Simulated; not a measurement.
**Single-point calculation of BF3**

System: BF3.
Method: RKS B97M-V/def2-TZVPP.

The geometry comes from this level: PBE0-D4/def2-TZVP.

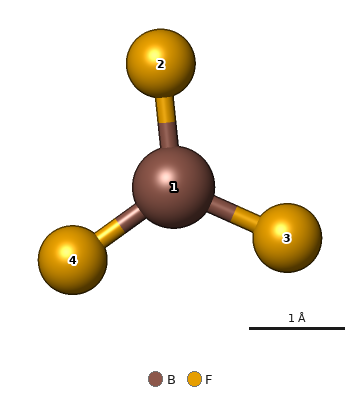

The input geometry (ball-and-stick view, seen on its broad side; atoms are numbered from 1 in the order of the input). Bond lengths as drawn: B–F 1.31 Å.

### The input
```yaml
crystal:
  periodic: [false, false, false]
  atoms:
    - {symbol: B, position_ang: [-0.905332, -1.017004, 0.213003]}
    - {symbol: F, position_ang: [-1.673812, -0.065363, -0.259195]}
    - {symbol: F, position_ang: [-0.342445, -1.872165, -0.606146]}
    - {symbol: F, position_ang: [-0.699737, -1.113475, 1.504348]}
basis:
  gaussian: {orbitals: def2-TZVPP}
hamiltonian: {xc: {name: B97M-V}}
```

Launched with:
```bash
dft run in.yaml --threads 4 --pin off --events-out ev --progress --plain --max-ram 9574MiB
```

### Log
```
Functional definition: B97M-V
  name "B97M-V"
  cite "Mardirossian & Head-Gordon, J. Chem. Phys. 142, 074111 (2015) doi:10.1063/1.4907719"
  cite "Becke, J. Chem. Phys. 107, 8554 (1997) doi:10.1063/1.475007"
  cite "Vydrov & Van Voorhis, J. Chem. Phys. 133, 244103 (2010) doi:10.1063/1.3521275"
  # Of w^i u^j: cxij and so on, Table III.
  parameter cx00 = 1.000
  parameter cx01 = 1.308
  parameter cx02 = 1.901
  parameter cx10 = 0.416
  parameter cx11 = 3.070
  parameter css00 = 1.000
  parameter css02 = -1.855
  parameter css10 = -5.668
  parameter css32 = -20.497
  parameter css42 = -20.364
  parameter cos00 = 1.000
  parameter cos01 = 1.573
  parameter cos03 = -6.298
  parameter cos10 = 2.535
  parameter cos32 = -6.427
  parameter b = 6.0
  parameter c = 0.01
  gx(w, u) = cx00 + cx01*u + cx02*u^2 + (cx10 + cx11*u)*w
  gss(w, u) = css00 + css02*u^2 + css10*w + (css32*w^3 + css42*w^4)*u^2
  gos(w, u) = cos00 + cos01*u + cos03*u^3 + cos10*w + cos32*w^3*u^2
  exchange = spin_sum(e_x_unif_s*gx(b97_w, b97_u_x))
  correlation = spin_sum(e_c_pw_mod_same_spin*gss(b97_w, b97_u_same))
      + integral(e_c_pw_mod_opposite_spin*gos(b97_w_opposite, b97_u_opposite)) + vv10(b, c)
637 factors; their error is unknown
mean field evaluation 1: about -8830.3086 eV, gradient 4.8e1 eV
mean field evaluation 2: about -8827.0274 eV, gradient 6.9e1 eV
mean field evaluation 4: about -8833.1770 eV, gradient 5.2e-1 eV
mean field evaluation 8: about -8833.1747 eV, gradient 3.6e-3 eV
mean field -8833.17466608 eV, -324.6131816378 hartree, gradient 2.5e-5 eV, S^2 0.000000; 0 other end points of the search recorded, 0 dependent functions left out
reference -8833.17471437 eV, -324.6131834124 hartree; 16, 16 occupied and 108, 108 virtual orbitals, 637 factors
Total energy: -8833.17471437 eV, -324.6131834124 hartree
```

### Results in brief

- outcome: converged
- total energy: −8833.1747 eV
- SCF solution under orbital rotations: stable
- hardware: 4 threads of Arm Neoverse V1, 23 GiB of memory available, shared host
- wall time: 1.6 s (CPU time 5.9 s)
- peak memory: 0.43 GiB
